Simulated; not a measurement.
# HF: single-point calculation

System: HF.
Method: RKS B3LYP-D4/def2-TZVPP.

The geometry comes from this level: PBE0-D4/def2-TZVP.

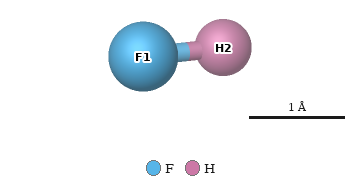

*The structure (ball-and-stick view, seen at a tilt; atoms are numbered from 1 in the order of the input).*

Bond lengths as drawn: F–H 0.92 Å.

Input file
```yaml
crystal:
  periodic: [false, false, false]
  atoms:
    - {symbol: F, position_ang: [1.020972, -2.363592, -0.888576]}
    - {symbol: H, position_ang: [0.867691, -1.634826, -1.428788]}
basis:
  gaussian: {orbitals: def2-TZVPP}
hamiltonian: {xc: {name: B3LYP}, dispersion: d4}
```

Run on 8 threads of AMD EPYC, 31 GiB of memory available, shared host.

Run as:
```bash
dft run in.yaml --threads 8 --pin off --events-out ev --progress --plain --max-ram 19148MiB
```

Log
```
Functional definition: B3LYP
  name "B3LYP"
  cite "Stephens, Devlin, Chabalowski & Frisch, J. Phys. Chem. 98, 11623 (1994) doi:10.1021/j100096a001"
  cite "Becke, Phys. Rev. A 38, 3098 (1988) doi:10.1103/PhysRevA.38.3098"
  cite "Lee, Yang & Parr, Phys. Rev. B 37, 785 (1988) doi:10.1103/PhysRevB.37.785"
  cite "Vosko, Wilk & Nusair, Can. J. Phys. 58, 1200 (1980) doi:10.1139/p80-159"
  parameter a0 = 0.2
  parameter ax = 0.72
  parameter ac = 0.81
  exchange = (1 - a0 - ax)*slater_x + ax*b88_x + a0*exact_x
  correlation = (1 - ac)*vwn_rpa_c + ac*lyp_c
215 factors; their error is unknown
mean field evaluation 1: about -2732.9934 eV, gradient 3.4e1 eV
mean field evaluation 2: about -2730.8807 eV, gradient 5.3e1 eV
mean field evaluation 4: about -2734.5351 eV, gradient 1.2e-1 eV
mean field evaluation 8: about -2734.5463 eV, gradient 6.6e-3 eV
mean field -2734.54625533 eV, -100.4927213412 hartree, gradient 1.9e-5 eV, S^2 0.000000; 0 other end points of the search recorded, 0 dependent functions left out
reference -2734.54634616 eV, -100.4927246795 hartree; 5, 5 occupied and 40, 40 virtual orbitals, 215 factors
Total energy: -2734.54933585 eV, -100.4928345485 hartree
```

Results in brief

| quantity | value |
| --- | --- |
| outcome | converged |
| total energy | −2734.5493 eV |
| mean-field energy | −2734.5463 eV |
| dispersion energy | −0.0030 eV |
| SCF solution under orbital rotations | stable |
| peak memory | 0.57 GiB |

Cost: the B3LYP-D4/def2-TZVPP run behind this (2 atoms in its input) took 0.1 s of wall time on 8 threads of AMD EPYC 9R45. The machine was shared, so the time is rough. The program was a development build.
